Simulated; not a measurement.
Single-point calculation of SnO2

SnO2 (P4₂/mnm, 12 atoms in the cell), computed with DFT r2SCAN, scalar-relativistic, plane waves, PAW, no spin polarisation.

The structure derives from a Materials Project entry. It belongs to a series of runs on one base structure; here: band edges sought over the zone.

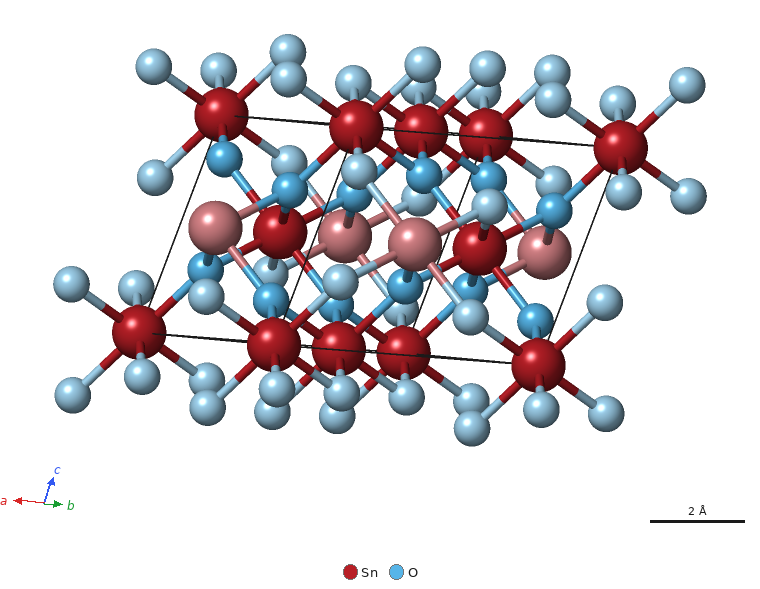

The input geometry (ball-and-stick view of the cell of the calculation, seen at an oblique angle; neighbours outside the cell are drawn fainter). An atom can appear more than once, as a periodic image. Near neighbours in the periodic cell (some may lie outside the picture): Sn has 6 O at 2.06 to 2.07 Å; O has 3 Sn at 2.06 to 2.07 Å.

**Input file**
```yaml
crystal:
  lattice:
    - [-4.7598181146, 0.0, 3.2007107569]
    - [4.7598181146, 0.0, 3.2007107569]
    - [0.0, 4.7600575977, -3.2007107569]
  atoms:
    - { symbol: Sn, position: [0.25, 0.75, 0.5] }
    - { symbol: Sn, position: [0.75, 0.25, 0.5] }
    - { symbol: Sn, position: [1.0, 0.0, 0.0] }
    - { symbol: Sn, position: [0.5, 0.5, 0.0] }
    - { symbol: O, position: [4.79344e-05, 0.3059102917, 0.3059582261] }
    - { symbol: O, position: [0.5000479344, 0.8059102917, 0.3059582261] }
    - { symbol: O, position: [0.9440897083, 0.7499520656, 0.1940417739] }
    - { symbol: O, position: [0.4440897083, 0.2499520656, 0.1940417739] }
    - { symbol: O, position: [0.5559102917, 0.7500479344, 0.8059582261] }
    - { symbol: O, position: [0.0559102917, 0.2500479344, 0.8059582261] }
    - { symbol: O, position: [0.9999520656, 0.6940897083, 0.6940417739] }
    - { symbol: O, position: [0.4999520656, 0.1940897083, 0.6940417739] }
basis:
  ecutwfc: 500
kpoints:
  mp_grid: { grid: [8, 8, 8] }
  band_path: { path: [VBM, CBM], npoints: 2 }
hamiltonian:
  xc: r2scan
scf:
  occupations: { method: gaussian, width: 0.1 }
output:
  forces: true
  stress: true
  eigenvalues: true
checkpoint:
  read: start.run
  write: ck
  compress: false
  write_wavefunctions: false
  write_every: 100000
```

Run as:
```bash
dft run input.yaml --threads 2 --pin off --max-ram 5120MiB --backend cpu --events-out ev --progress --plain --runs-dir out
```

**The program's output**
```
Engine: dft, aarch64-unknown-linux-gnu
Pseudopotentials: kind: paw
Pseudopotential: Sn, paw, valence charge 14, recommended cutoff 500 eV (meta_gga), Sn.paw
Pseudopotential: O, paw, valence charge 6, recommended cutoff 500 eV (meta_gga), O.paw
Functional definition: r2SCAN
  parameter k0 = 0.174
  parameter k1 = 0.065
  parameter a1 = 4.9479
  exchange = r2scan_x(k0 = k0, k1 = k1, a1 = a1)
  correlation = r2scan_c
Crystal: 12 atoms, lattice volume = 145.037 Å³
Basis set: ecut = 500 eV, 3699 PW (Γ), exchange–correlation on 180×180×180 points (64 copies of the dense FFT grid, shifted against one another)
Bands: 64, of which v1, the nominal top of the filled ones, is band 52 counted from 1 (51 counted from 0)
Symmetry: 16 space group operations
Space group: Pnnm (ITA 58), of the structure as read, at distance tolerance 5.3e-5 Å
k-points: 95 of 512
Non-local potential: Sn, projectors of the file, l = 0: 2, l = 1: 2, l = 2: 2, l = 3: 2
Non-local potential: O, projectors of the file, l = 0: 2, l = 1: 2, l = 2: 1
PAW form: soft (Blöchl's): semilocal exchange-correlation on the pseudo side does not see the compensation charge
PAW frozen core: Sn, regenerated for the run's functional (the file was generated under x = pbe(κ = 0.804, μ = 0.2195149727645171), c = pbe(β = 0.06672455060314922))
PAW frozen core: O, regenerated for the run's functional (the file was generated under x = pbe(κ = 0.804, μ = 0.2195149727645171), c = pbe(β = 0.06672455060314922))
PAW one-centre angular grid: Sn, 590 points (default); XC on 249 of its mesh's 2787 points in the sphere
PAW one-centre angular grid: O, 302 points (default); XC on 160 Gauss nodes
Initial density: read from a saved state, or passed on in memory by an earlier SCF of this step, an earlier step, the calling program or the single point that the run made first
Initial wavefunctions: pseudopotential atomic-orbital guess
Functional: x = r2scan, c = r2scan; τ floored in thin density (d = 2e-4 eV/Å³)
iter 1 solved again at ethr=7.01e-8 eV; its pass at ethr=3.10e-3 eV (dr2=7.29e-5 eV) is discarded
SCF iter   1: F=—  HF=-28704.856040 eV  |F-HF|=—  |Δ(HF+E_count)|=         —  Δρ=9.57e-7  dr2=1.10e-9  dr2_τ=1.57e-10  ethr=7.01e-8  ⟨swp⟩=3.4  Hψ=42799  notcnv=0
eigensolver tolerance schedule: the retry pair's looser diagonalisation over-reported the residual by 66203.94 of it (diagonalisation noise at an unbounded share of the residual, at the tolerance the schedule requests for it); recorded, not acted on — ethr = c·dr2/N_el stays at c = 1.0e-1
preconditioner: auto → Resta (q_TF=auto, 2.581 Å⁻¹)  ε∞=3.3  [insulator: Δε(μ)=1.768 eV  Ē_g=20.780 eV  σ=0.100 eV  W_gap=1.00  n_scr=42 (ndim 8)  ℏωp=31.4 eV  f_vac=0.030  D(μ)=0.00/eV (n_scr^D=0)  ε∞_Penn≈3.3]
SCF iter   2: F=-28704.856040 eV  HF=-28704.856040 eV  |F-HF|=4.40e-10  |Δ(HF+E_count)|=   2.03e-8  Δρ=7.14e-7  dr2=5.65e-10  dr2_τ=1.62e-10  ethr=1.06e-12  ⟨swp⟩=10.3  Hψ=28072  notcnv=0
SCF 1 converged in 2 iterations: F = -28704.856040 eV  dr2 = 5.65e-10
  greatest PAW one-centre occupation: 0.996 electrons in one spin orbital (limit 2), on the Sn atom at site 3 (counted from 0), in its partial waves of l = 2
NSCF: frozen V_eff on 46 k-points
NSCF: frozen V_eff on 46 k-points
NSCF: frozen V_eff on 13 k-points
NSCF: frozen V_eff on 4 k-points
NSCF: frozen V_eff on 4 k-points
NSCF: frozen V_eff on 4 k-points
NSCF: frozen V_eff on 4 k-points
NSCF: frozen V_eff on 4 k-points
NSCF: frozen V_eff on 3 k-points
SCF converged after 2 iterations
Free energy (F): -28704.856040 eV
Harris-Foulkes:  -28704.856040 eV  (|F-HF|=4.40e-10)
Internal energy: -28704.856040 eV  (E = F + TS)
E sigma→0 (E₀):  -28704.856040 eV
Fermi energy:    9.765306 eV
--- Per-component energies (eV) ---
  E_band       = -329.852013
  E_kinetic    = 2171.497761
  E_local      = -5771.006400  (includes V_loc(G=0)·N_el)
  E_nonlocal   = 263.082376
  E_hartree    = 3004.142904
  E_xc         = -2071.626911
  E_vxc        = -1245.364872  (∫ρ·V_xc dr)
  E_paw        = -17972.586821  (= ΣΔE_a)
  E_vpaw       = -1834.948098  (= ΣTr[D̂ρ^β])
  E_aug_tail   = 0.007817  (compensation charges beyond the density's cutoff)
  E_vtau       = 78.594139  (kinetic-family band-sum trace: ∫τ·v_τ [+ j·A + Jᵃ·Aᵃ] dr)
  E_ewald      = -8331.052517
  E_core_change = 2.685752  (= ΣΔE_core)
  E_smearing   = -0.000000  (= −TS)
  E_closure    = -0.000000  (closes the sum)
  Σ components = -28704.856040   (vs F -28704.856040, Δ=0.00e0)
--- Forces (eV/Å), atoms counted from 1 ---
  atom   1  Sn     0.00000000     0.00000000     0.00000000
  atom   2  Sn     0.00000000     0.00000000     0.00000000
  atom   3  Sn     0.00000000    -0.00000000    -0.00000000
  atom   4  Sn     0.00000000    -0.00000000    -0.00000000
  atom   5  O      0.00005334    -0.00027527    -0.00000000
  atom   6  O      0.00005334    -0.00027527     0.00000000
  atom   7  O      0.00005334     0.00027527     0.00000000
  atom   8  O      0.00005334     0.00027527     0.00000000
  atom   9  O     -0.00005334    -0.00027527     0.00000000
  atom  10  O     -0.00005334    -0.00027527    -0.00000000
  atom  11  O     -0.00005334     0.00027527    -0.00000000
  atom  12  O     -0.00005334     0.00027527    -0.00000000
  max |Σ_I F_I| component: 8.67e-19 eV/Å
--- Stress (GPa, compression-positive) ---
        0.004167       0.000000      -0.000000
        0.000000       0.003921       0.000000
        0.000000       0.000000       0.008833
  P = ⅓ Tr σ = 0.0056 GPa (0.056 kbar)
--- Band table (eV; the first three rows and the last of 95) ---
  k-point 0: bands = ["-12.8773", "-12.6090", "-12.6090", "-12.0929", "-12.0929", "-11.9925", "-11.7006", "-11.6829", "-11.6829", "-11.6293", "-11.5584", "-11.5486", "-11.5486", "-11.4915", "-11.4915", "-11.4746", "-11.4519", "-11.4519", "-11.4416", "-11.4416", "-10.8097", "-9.1442", "-9.1440", "-8.9726", "-8.9726", "-7.6350", "-7.6350", "-7.1851", "0.8339", "1.0340", "1.0340", "3.9191", "3.9191", "4.8628", "4.8643", "4.9859", "5.7586", "6.3757", "6.3757", "6.5409", "6.5409", "6.9242", "7.0042", "7.6777", "7.6779", "7.9321", "7.9321", "8.0323", "8.0323", "8.1139", "8.1139", "8.8812", "10.6494", "14.3918", "14.3918", "15.7007", "15.9300", "15.9306", "18.5318", "18.5318", "20.0161", "20.3351", "20.7766", "20.7766"]
  k-point 1: bands = ["-12.8510", "-12.6504", "-12.6504", "-12.0256", "-12.0256", "-12.0209", "-11.7014", "-11.6818", "-11.6817", "-11.6587", "-11.5548", "-11.5503", "-11.5503", "-11.4913", "-11.4913", "-11.4772", "-11.4503", "-11.4503", "-11.4430", "-11.4430", "-10.7680", "-9.2362", "-9.0635", "-9.0635", "-9.0367", "-7.5732", "-7.5732", "-7.2295", "0.9363", "1.1348", "1.1348", "3.9619", "3.9619", "4.5819", "4.9394", "5.0459", "5.6823", "5.6823", "5.8529", "6.8212", "7.1124", "7.1154", "7.1154", "7.6822", "7.6950", "7.8028", "7.8804", "7.8804", "7.9892", "7.9892", "8.1248", "8.8034", "11.0501", "14.5577", "14.5577", "15.5398", "15.9955", "16.0993", "18.5151", "18.5151", "20.1880", "20.4885", "20.6864", "20.6864"]
  k-point 2: bands = ["-12.7731", "-12.7260", "-12.7260", "-12.1247", "-11.8835", "-11.8835", "-11.7038", "-11.7015", "-11.6790", "-11.6788", "-11.5532", "-11.5532", "-11.5448", "-11.4908", "-11.4908", "-11.4852", "-11.4465", "-11.4465", "-11.4464", "-11.4462", "-10.6392", "-9.4792", "-9.2646", "-9.2646", "-8.7544", "-7.4475", "-7.4475", "-7.3751", "1.2428", "1.4235", "1.4235", "3.9297", "3.9992", "3.9992", "4.9766", "4.9766", "5.1601", "5.2205", "6.1200", "6.5571", "7.1657", "7.2736", "7.4136", "7.4136", "7.6946", "7.7214", "7.8803", "7.8803", "7.9025", "7.9025", "8.1547", "8.6024", "11.9209", "15.0209", "15.0209", "15.2047", "16.1992", "16.3838", "18.3711", "18.3711", "20.5361", "20.6697", "20.6697", "20.9285"]
  k-point 94: bands = ["-12.5971", "-12.5971", "-12.5936", "-12.5936", "-12.0764", "-12.0764", "-11.6853", "-11.6853", "-11.6793", "-11.6793", "-11.5462", "-11.5462", "-11.5093", "-11.5093", "-11.4973", "-11.4973", "-11.4586", "-11.4586", "-11.4405", "-11.4405", "-9.2567", "-9.2567", "-9.1368", "-9.1368", "-8.9506", "-8.9506", "-7.5626", "-7.5626", "1.8238", "1.8238", "3.4472", "3.4472", "4.7081", "4.7081", "5.0346", "5.0346", "5.1709", "5.1709", "5.9248", "5.9248", "6.3079", "6.3079", "6.9316", "6.9316", "7.2201", "7.2201", "7.5994", "7.5994", "7.6195", "7.6195", "7.9639", "7.9639", "14.3135", "14.3135", "15.7368", "15.7368", "17.0944", "17.0944", "19.4134", "19.4134", "20.4284", "20.4284", "20.7873", "20.7873"]
```

**Summary**

- outcome: converged
- space group (tolerance 0.01 Å): P4₂/mnm (136)
- electrons treated: 104
- free energy: −28704.8560 eV
- Fermi energy: 9.765 eV
- gap on the k-point mesh: 1.77 eV
- gap on the band path: 1.77 eV
- pressure: 0.01 GPa
- largest force (length of the vector): under 0.001 eV/Å
- hardware: 2 threads of Arm Neoverse V1, 24 GiB of memory available, shared host
- wall time: 73 s (CPU time 2.4 min)
- peak memory: 1.2 GiB
